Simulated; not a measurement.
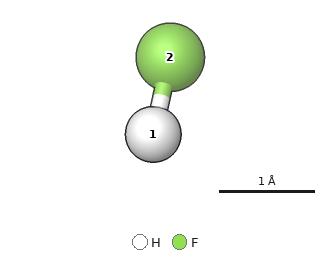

Figure 1. The input geometry (ball-and-stick view, seen at an oblique angle; atoms are numbered from 1 in the order of the input). Bond lengths as drawn: F–H 0.93 Å.

# Geometry relaxation of HF

- system: HF
- method: RKS PBE0-D4/def2-TZVP

Figures and captions count atoms from 1; the log counts them from 0 in places.

**Output**
```
Functional definition: PBE0
  name "PBE0"
  cite "Adamo & Barone, J. Chem. Phys. 110, 6158 (1999) doi:10.1063/1.478522"
  cite "Perdew, Burke & Ernzerhof, Phys. Rev. Lett. 77, 3865 (1996) doi:10.1103/PhysRevLett.77.3865"
  parent pbe
  parameter a = 0.25
  parameter kappa = 0.804
  parameter beta = 0.06672455060314922
  exchange = (1 - a)*pbe_x(kappa = kappa, mu = beta*pi^2/3) + a*exact_x
  correlation = pbe_c(beta = beta)
200 factors; their error is unknown
mean field evaluation 1: about -2730.4199 eV, gradient 3.2e1 eV
mean field evaluation 2: about -2729.1357 eV, gradient 4.6e1 eV
mean field evaluation 4: about -2731.7871 eV, gradient 1.3e-1 eV
mean field evaluation 8: about -2731.7998 eV, gradient 1.2e-2 eV
mean field -2731.79976719 eV, -100.3917897639 hartree, gradient 6.9e-6 eV, S^2 0.000000; 0 other end points of the search recorded, 0 dependent functions left out
the calculation of the forces begins
reference -2731.79977575 eV, -100.3917900783 hartree; 5, 5 occupied and 32, 32 virtual orbitals, 200 factors
relax step   1: F+E_penalty+E_count = -2731.80128312 eV  Δ(F+E_penalty+E_count) = +0.000e0 eV  max|allowed force component| = 3.450e-1 eV/Å  Δτ_max = 0.0000 Å  (21 SCF iters, accepted)
these checks for a lower state are left out or cut short: starts, cluster_reference, orbital_swaps, neighbouring_geometries, increment
200 factors; their error is unknown
mean field evaluation 16: about -2731.7889 eV, gradient 4.7e-4 eV
mean field -2731.80161771 eV, -100.3918577691 hartree, gradient 2.5e-5 eV, S^2 0.000000; 0 other end points of the search recorded, 0 dependent functions left out
the calculation of the forces begins
reference -2731.80162617 eV, -100.3918580801 hartree; 5, 5 occupied and 32, 32 virtual orbitals, 200 factors
relax step   2: F+E_penalty+E_count = -2731.80313154 eV  Δ(F+E_penalty+E_count) = -1.848e-3 eV  max|allowed force component| = 7.209e-2 eV/Å  Δτ_max = 0.0032 Å  (25 SCF iters, accepted)
these checks for a lower state are left out or cut short: starts, cluster_reference, orbital_swaps, neighbouring_geometries, increment
200 factors; their error is unknown
mean field -2731.80169994 eV, -100.3918607912 hartree, gradient 2.5e-5 eV, S^2 0.000000; 0 other end points of the search recorded, 0 dependent functions left out
the calculation of the forces begins
reference -2731.80170838 eV, -100.3918611012 hartree; 5, 5 occupied and 32, 32 virtual orbitals, 200 factors
relax step   3: F+E_penalty+E_count = -2731.80321323 eV  Δ(F+E_penalty+E_count) = -8.168e-5 eV  max|allowed force component| = 1.519e-3 eV/Å  Δτ_max = 0.0008 Å  (25 SCF iters, accepted)
200 factors; their error is unknown
mean field evaluation 32: about -2731.7890 eV, gradient 2.0e-5 eV
```

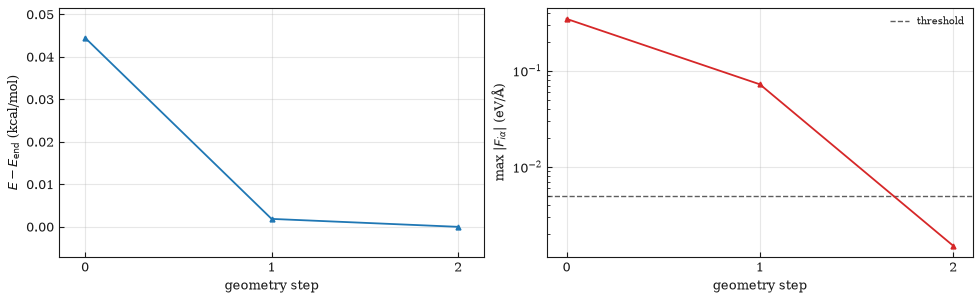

Figure 2. Progress of the relaxation, step by step (the first geometry is step 0 here and step 1 in the log). The energy falls by 0.04 kcal/mol in 2 geometry steps. The largest force component goes from 0.35 to 0.0015 eV/Å. The largest moves after the best rigid fit, 0.004 Å, are those of H1 and F2. Largest moves by element: F 0.004 Å, H 0.004 Å. Among the contacts that change: H1–F2 0.928 → 0.920 Å. (Atoms are counted from 1 in the order of the input.)

```
mean field -2731.80169994 eV, -100.3918607912 hartree, gradient 2.5e-5 eV, S^2 0.000000; 1 other end points of the search recorded, 0 dependent functions left out
the calculation of the forces begins
reference -2731.80170838 eV, -100.3918611012 hartree; 5, 5 occupied and 32, 32 virtual orbitals, 200 factors
Total energy: -2731.80322166 eV, -100.3919167134 hartree
Atom 0 at    -0.506977     0.250208     2.092008 Å, force    -0.000396     0.001519    -0.001380 eV/Å
Atom 1 at    -0.332520    -0.418326     2.699512 Å, force     0.000396    -0.001519     0.001380 eV/Å
Dipole moment:    -0.076004     0.291252    -0.264664 e Å
```

**Trajectory as extended XYZ (Å, eV, eV/Å), 3 frames, from step=1 to step=3**
```
2
Properties=species:S:1:pos:R:3:forces:R:3 step=1 energy=-2731.80128
H    -0.5077    0.2531    2.0893    0.0900  -0.3450   0.3135
F    -0.3318   -0.4213    2.7022   -0.0900   0.3450  -0.3135
2
Properties=species:S:1:pos:R:3:forces:R:3 step=2 energy=-2731.80313
H    -0.5071    0.2508    2.0915    0.0188  -0.0721   0.0655
F    -0.3324   -0.4189    2.7001   -0.0188   0.0721  -0.0655
2
Properties=species:S:1:pos:R:3:forces:R:3 step=3 energy=-2731.80321
H    -0.5070    0.2502    2.0920   -0.0004   0.0015  -0.0014
F    -0.3325   -0.4183    2.6995    0.0004  -0.0015   0.0014
```

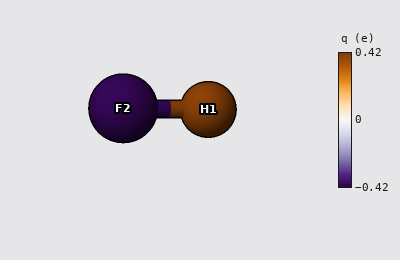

Figure 3. Mulliken charges, as the colour of each atom (ball-and-stick view, seen at a tilt; atoms are numbered from 1 in the order of the input). By element: H +0.40 and F −0.40 e.

The run was set up as follows.

**The input**
```yaml
crystal:
  periodic: [false, false, false]
  atoms:
    - {symbol: H, position_ang: [-0.507744, 0.253146, 2.089338]}
    - {symbol: F, position_ang: [-0.331753, -0.421264, 2.702182]}
basis:
  gaussian: {orbitals: def2-TZVP}
hamiltonian: {xc: pbe0, dispersion: d4}
relax: {f_tol: 0.005, max_steps: 200}
```

Command:
```bash
dft run in.yaml --threads 4 --pin off --events-out ev --progress --plain --max-ram 9574MiB
```

**Key numbers**

| quantity | value |
| --- | --- |
| outcome | converged |
| total energy | −2731.8032 eV |
| mean-field energy | −2731.8017 eV |
| dispersion energy | −0.0015 eV |
| SCF solution under orbital rotations | stable |
| largest force (length of the vector) at the end | 0.002 eV/Å |
| dipole moment | 1.93 D |
| hardware | 4 threads of Arm Neoverse V2, 23 GiB of memory available, shared host |
| peak memory | 0.44 GiB |

The PBE0-D4/def2-TZVP relaxation behind this (2 atoms in its input) took 0.35 s of wall time on 4 threads of Arm Neoverse V2. The machine was shared, so the time is rough. The program was a development build.
